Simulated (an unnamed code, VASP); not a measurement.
# Cross-check of CuSnTe2 between VASP and the unnamed code, part 2 of 2

Wanted: the spread between two codes on one cell, functional and k mesh.  The structure shown is the end of the VASP relaxation below.

VASP 6.6.1 and the unnamed code.

So far: The structure; VASP: relaxation, PBE.

## (3) the unnamed code: single point, PBE

Level of this step: the unnamed code beside VASP: Kohn-Sham DFT, plane waves, PBE (unnamed code).

The unnamed code runs on its default PAW (the set named soft_2) files.

The same cell, functional, mesh and smearing now go to the unnamed code, which takes its cutoff from its data sets.

input.yaml reads:

```yaml
crystal:
  lattice:
    - [4.40991, 0.0, 0.0]
    - [0.0, 6.113668, 0.0]
    - [0.0, 0.0, 21.546773]
  atoms:
    - { symbol: Sn, position: [0.0, 0.766153, 0.34807997] }
    - { symbol: Sn, position: [0.5, 0.2811111, 0.6660457] }
    - { symbol: Te, position: [0.5, 0.459448, 0.34807997] }
    - { symbol: Te, position: [0.0, 0.01875, 0.45763862] }
    - { symbol: Te, position: [0.5, 0.5075034, 0.54406024] }
    - { symbol: Te, position: [0.0, 0.97150402, 0.64739549] }
    - { symbol: Cu, position: [0.5, 0.2394505, 0.45157245] }
    - { symbol: Cu, position: [0.0, 0.73251437, 0.54747465] }
hamiltonian:
  xc: pbe
  pseudopotentials: { kind: paw }
kpoints:
  mp_grid: { grid: [4, 3, 1] }
scf:
  occupations: { method: gaussian, width: 0.05 }
  n_extra_bands: 6
efield:
  axis: 3
  dipole_correction: true
  ramp_width: 0.04
output:
  forces: true
  eigenvalues: true
```

Command:

```console
dft run input.yaml --threads 4 --pin off --max-ram 9216MiB --backend cpu --events-out ev --progress --plain --runs-dir out
```

Numbers of over 12 decimals in the logs are rounded to 6 here.

The program printed:

```text
scf.n_extra_bands = 6 over 65 filled bands (N_el = 130.0): the run solves 71 bands
Engine: dft, aarch64-unknown-linux-gnu
Pseudopotentials: kind: paw
Pseudopotential: Sn, paw, valence charge 14, recommended cutoff 420 eV (normal), Sn.paw
Pseudopotential: Te, paw, valence charge 16, recommended cutoff 420 eV (normal), Te.paw
Pseudopotential: Cu, paw, valence charge 19, recommended cutoff 420 eV (normal), Cu.paw
Functional definition: PBE
  parameter kappa = 0.804
  parameter beta = 0.066725
  exchange = pbe_x(kappa = kappa, mu = beta*pi^2/3)
  correlation = pbe_c(beta = beta)
Crystal: 8 atoms, lattice volume = 580.917 Å³
Basis set: ecut = 420 eV, 11379 PW (Γ), exchange–correlation on 60×90×300 points (8 copies of the dense FFT grid, shifted against one another)
Bands: 71, of which v1, the nominal top of the filled ones, is band 65 counted from 1 (64 counted from 0)
Symmetry: 2 space group operations
Space group: Pm (ITA 6), of the structure as read, at distance tolerance 8.3e-5 Å
k-points: 6 of 12 (time reversal used)
Non-local potential: Sn, projectors of the file, l = 0: 2, l = 1: 2, l = 2: 2, l = 3: 2
Non-local potential: Te, projectors of the file, l = 0: 2, l = 1: 2, l = 2: 2, l = 3: 2
Non-local potential: Cu, projectors of the file, l = 0: 3, l = 1: 2, l = 2: 3, l = 3: 1
PAW form: soft (Blöchl's): semilocal exchange-correlation on the pseudo side does not see the compensation charge
PAW one-centre angular grid: Sn, 590 points (default); XC on 64 Gauss nodes
PAW one-centre angular grid: Te, 590 points (default); XC on 64 Gauss nodes
PAW one-centre angular grid: Cu, 590 points (default); XC on 64 Gauss nodes
Initial density: superposition of atomic densities (neutral atoms: chi_scale 0, normalization atom), corrected by the library's trained network
Initial wavefunctions: pseudopotential atomic-orbital guess
Functional: x = pbe(κ = 0.804, μ = 0.219515), c = pbe(β = 0.066725)
SCF iter   1: F=—  HF=-53218.970865 eV  |F-HF|=—  |Δ(HF+E_count)|=         —  Δρ=3.06e-3  dr2=1.60e-1  ethr=1.77e-3  p=0.004 e·Å  D=1.14e-3 V/Å  ΔV_dip=-0.02 eV  dr2_dipole=6.89e-3  V_vac-E_F(+/−)=4.67/4.69 eV  ⟨swp⟩=7.7  Hψ=1808  notcnv=0  defer=1
efield: sawtooth ramp at fractional position 0.9871 (placed from the atoms, in the widest stretch of the axis that holds none; the zero of the levels goes with the place), width 0.0400; the density the first Hamiltonian is built on has a dipole p = 0.004 e·Å; the dipole correction subtracts the counter field D = 1.14e-3 V/Å, which shifts the + side's vacuum level by -0.02 eV against the − side's; the planar-averaged density in the ramp window peaks in size at 1.6e-6 e/Å³
preconditioner: auto → LDOS  [insulator: Δε(μ)=0.139 eV  Ē_g=6.017 eV  σ=0.050 eV  W_gap=0.62  n_scr=104 (ndim 8)  ℏωp=11.3 eV  f_vac=0.540  D(μ)=6.09/eV (n_scr^D=22)  ε∞_Penn≈4.5  β→1.0]
SCF iter   2: F=—  HF=-53218.956492 eV  |F-HF|=—  |Δ(HF+E_count)|=   1.44e-2  Δρ=1.08e-3  dr2=1.39e-2  ethr=1.23e-4  p=-0.013 e·Å  D=-4.16e-3 V/Å  ΔV_dip=0.09 eV  dr2_dipole=2.58e-3  V_vac-E_F(+/−)=4.86/4.77 eV  ⟨swp⟩=2.3  Hψ=615  notcnv=0  defer=7
SCF iter   3: F=—  HF=-53218.958274 eV  |F-HF|=—  |Δ(HF+E_count)|=   1.78e-3  Δρ=8.13e-4  dr2=5.90e-3  ethr=1.07e-5  p=-0.013 e·Å  D=-4.19e-3 V/Å  ΔV_dip=0.09 eV  dr2_dipole=1.08e-3  V_vac-E_F(+/−)=4.83/4.74 eV  ⟨swp⟩=2.0  Hψ=640  notcnv=0  defer=7
SCF iter   4: F=—  HF=-53218.958190 eV  |F-HF|=—  |Δ(HF+E_count)|=   8.42e-5  Δρ=6.81e-4  dr2=2.58e-3  ethr=4.54e-6  p=-0.016 e·Å  D=-4.98e-3 V/Å  ΔV_dip=0.11 eV  dr2_dipole=1.38e-4  V_vac-E_F(+/−)=4.84/4.73 eV  ⟨swp⟩=2.0  Hψ=798  notcnv=0  defer=7
SCF iter   5: F=—  HF=-53218.957877 eV  |F-HF|=—  |Δ(HF+E_count)|=   3.13e-4  Δρ=2.64e-4  dr2=6.23e-4  ethr=1.99e-6  p=-0.017 e·Å  D=-5.29e-3 V/Å  ΔV_dip=0.11 eV  dr2_dipole=5.05e-5  V_vac-E_F(+/−)=4.85/4.74 eV  ⟨swp⟩=2.0  Hψ=530  notcnv=0  defer=7
SCF iter   6: F=—  HF=-53218.957850 eV  |F-HF|=—  |Δ(HF+E_count)|=   2.68e-5  Δρ=2.03e-4  dr2=2.29e-4  ethr=4.79e-7  p=-0.018 e·Å  D=-5.46e-3 V/Å  ΔV_dip=0.12 eV  dr2_dipole=8.19e-9  V_vac-E_F(+/−)=4.85/4.74 eV  ⟨swp⟩=2.7  Hψ=662  notcnv=0  defer=7
SCF iter   7: F=—  HF=-53218.957816 eV  |F-HF|=—  |Δ(HF+E_count)|=   3.41e-5  Δρ=1.06e-4  dr2=6.67e-5  ethr=1.76e-7  p=-0.017 e·Å  D=-5.45e-3 V/Å  ΔV_dip=0.12 eV  dr2_dipole=9.37e-7  V_vac-E_F(+/−)=4.85/4.74 eV  ⟨swp⟩=2.0  Hψ=479  notcnv=0  defer=7
SCF iter   8: F=—  HF=-53218.957736 eV  |F-HF|=—  |Δ(HF+E_count)|=   8.00e-5  Δρ=4.99e-5  dr2=1.61e-5  ethr=5.13e-8  p=-0.017 e·Å  D=-5.43e-3 V/Å  ΔV_dip=0.12 eV  dr2_dipole=7.94e-7  V_vac-E_F(+/−)=4.85/4.74 eV  ⟨swp⟩=2.0  Hψ=511  notcnv=0  defer=7
SCF iter   9: F=—  HF=-53218.957743 eV  |F-HF|=—  |Δ(HF+E_count)|=   6.97e-6  Δρ=3.56e-5  dr2=8.06e-6  ethr=1.24e-8  p=-0.017 e·Å  D=-5.44e-3 V/Å  ΔV_dip=0.12 eV  dr2_dipole=4.45e-7  V_vac-E_F(+/−)=4.85/4.74 eV  ⟨swp⟩=2.0  Hψ=527  notcnv=0  defer=7
SCF iter  10: F=—  HF=-53218.957744 eV  |F-HF|=—  |Δ(HF+E_count)|=   5.48e-7  Δρ=1.09e-5  dr2=1.15e-6  ethr=6.20e-9  p=-0.017 e·Å  D=-5.45e-3 V/Å  ΔV_dip=0.12 eV  dr2_dipole=9.18e-8  V_vac-E_F(+/−)=4.85/4.74 eV  ⟨swp⟩=2.0  Hψ=476  notcnv=0  defer=7
SCF iter  11: F=—  HF=-53218.957744 eV  |F-HF|=—  |Δ(HF+E_count)|=   6.94e-7  Δρ=5.99e-6  dr2=2.54e-7  ethr=8.82e-10  p=-0.017 e·Å  D=-5.45e-3 V/Å  ΔV_dip=0.12 eV  dr2_dipole=8.83e-9  V_vac-E_F(+/−)=4.85/4.74 eV  ⟨swp⟩=1.3  Hψ=421  notcnv=0  defer=7
SCF iter  12: F=-53218.957745 eV  HF=-53218.957745 eV  |F-HF|=2.56e-8  |Δ(HF+E_count)|=   2.14e-7  Δρ=1.39e-6  dr2=1.97e-8  ethr=7.69e-11  p=-0.017 e·Å  D=-5.45e-3 V/Å  ΔV_dip=0.12 eV  dr2_dipole=2.50e-10  V_vac-E_F(+/−)=4.85/4.74 eV  ⟨swp⟩=11.7  Hψ=1937  notcnv=0
SCF 1 converged in 12 iterations: F = -53218.957745 eV  dr2 = 1.97e-8
  greatest PAW one-centre occupation: 1.000 electrons in one spin orbital (limit 2), on the Cu atom at site 7 (counted from 0), in its partial waves of l = 0
SCF converged after 12 iterations
Free energy (F): -53218.957745 eV
Harris-Foulkes:  -53218.957745 eV  (|F-HF|=2.56e-8)
Internal energy: -53218.948063 eV  (E = F + TS)
E sigma→0 (E₀):  -53218.952904 eV
Entropy (-TS):   -0.009682 eV (-1.210 meV/atom)
Fermi energy:    0.522163 eV
Dipole field:    D = -0.005438 V/Å  (p = -0.017458 e·Å, saw-weighted, corrected)
Work function:   Φ+ = 4.8529 eV   Φ− = 4.7357 eV
Levels:          The Fermi level and band energies are counted from a zero that moves with the ramp; work functions are not
--- Per-component energies (eV) ---
  E_band       = -3294.933106
  E_kinetic    = 1687.679017
  E_local      = -96462.836721  (includes V_loc(G=0)·N_el)
  E_nonlocal   = -517.175766
  E_hartree    = 47986.902074
  E_xc         = -1435.819553
  E_vxc        = -831.556809  (∫ρ·V_xc dr)
  E_paw        = -30253.213251  (= ΣΔE_a)
  E_vpaw       = -3144.742720  (= ΣTr[D̂ρ^β])
  E_aug_tail   = -0.000203  (compensation charges beyond the density's cutoff)
  E_efield     = 0.000047  (sawtooth field / dipole correction)
  E_vefield    = -0.091735  (∫n·V_field dr)
  E_ewald      = 25775.516293
  E_smearing   = -0.009682  (= −TS)
  E_closure    = -0.000000  (closes the sum)
  Σ components = -53218.957745   (vs F -53218.957745, Δ=0.00e0)
--- Forces (eV/Å), atoms counted from 1 ---
  atom   1  Sn     0.00000000     0.01236800    -0.59908504
  atom   2  Sn     0.00000000     0.01145600    -0.01108849
  atom   3  Te    -0.00000000    -0.19289787     0.16399668
  atom   4  Te     0.00000000     0.06901814     0.45391913
  atom   5  Te     0.00000000     0.02049078    -0.02780918
  atom   6  Te     0.00000000     0.01760745    -0.01223050
  atom   7  Cu     0.00000000     0.04489744     0.00997900
  atom   8  Cu     0.00000000     0.01705597     0.02229496
  max |Σ_I F_I| component: 2.34e-5 eV/Å
--- Band table (eV; the first three rows and the last of 6) ---
  k-point 0: bands = [... 61 lower, -0.5056, -0.0189, 0.8144, 1.0307, 1.2337, 2.2883, 2.6066, 3.0254, ... 2 higher]
  k-point 1: bands = [... 61 lower, -0.0502, -0.0500, 0.4403, 0.4744, 0.8436, 1.8857, 2.3041, 3.3070, ... 2 higher]
  k-point 2: bands = [... 61 lower, -0.5225, -0.4562, -0.0264, 0.2912, 0.9951, 2.5473, 3.0387, 3.1792, ... 2 higher]
  k-point 5: bands = [... 61 lower, -0.7718, -0.2519, -0.2221, 0.2153, 0.4673, 2.8098, 3.1463, 3.3094, ... 2 higher]
```

Wall time 6.6 s (4 threads of Arm Neoverse V2, shared host); peak memory 1.2 GiB; 24 s of CPU time.

## (4) Side by side

Known differences besides the PAW data sets themselves: the data sets hold 130 valence electrons in the unnamed code (default PAW (the set named soft_2) files) and 54 in VASP; the cutoff is 420 eV in the unnamed code and 300 eV in VASP (PREC = Normal); VASP leaves aspherical gradient terms in its spheres out (LASPH is not set), the unnamed code keeps them. Total energies have different zeros and are not compared.

Forces (eV/Å; atoms numbered as in POSCAR):

```
atom       unnamed x, y, z          VASP x, y, z
 Sn1  0.000, 0.012, -0.599  0.000, 0.018, -0.593
 Sn2  0.000, 0.011, -0.011  0.000, 0.025, -0.011
 Te3  0.000, -0.193, 0.164  0.000, -0.188, 0.144
 Te4   0.000, 0.069, 0.454   0.000, 0.067, 0.443
 Te5  0.000, 0.020, -0.028  0.000, 0.015, -0.011
 Te6  0.000, 0.018, -0.012  0.000, 0.015, -0.008
 Cu7   0.000, 0.045, 0.010   0.000, 0.041, 0.025
 Cu8   0.000, 0.017, 0.022   0.000, 0.008, 0.010
```

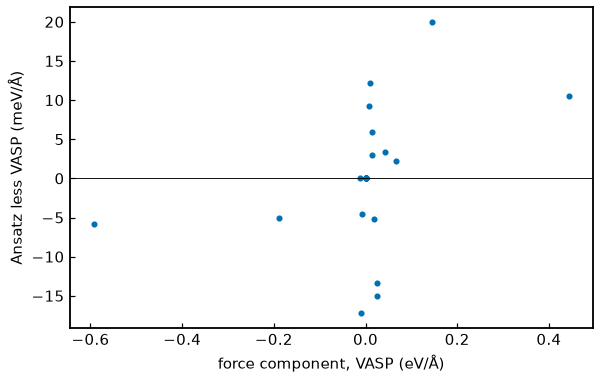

Difference of the force components against their size.

The forces differ by 8.2 meV/Å r.m.s., which is 5.1 % of the r.m.s. force of 0.16 eV/Å (both taken over all components, held atoms included).

## (5) Outcome

* r.m.s. force difference (single point, PBE): 8.2 meV/Å

**Reading.** The r.m.s. force difference is 8.2 meV/Å (single point, PBE), within the 12 meV/Å picked in this series as the mark of a large difference. How closely two codes agree says nothing of how well the functional describes the real material.

[Lines on the potential files, build, host, timing and source positions are cut from VASP's logs without a mark.]

[Logs are printed without paths, hosts, clocks, repeated set-up lines and the standing remarks that a program may print on its own settings, such as how far it seeks lower states.]

[Hosts, paths, dates, database ids (printed as entryN), source tags and the programs' standing remarks are cut or masked in the printed files.]
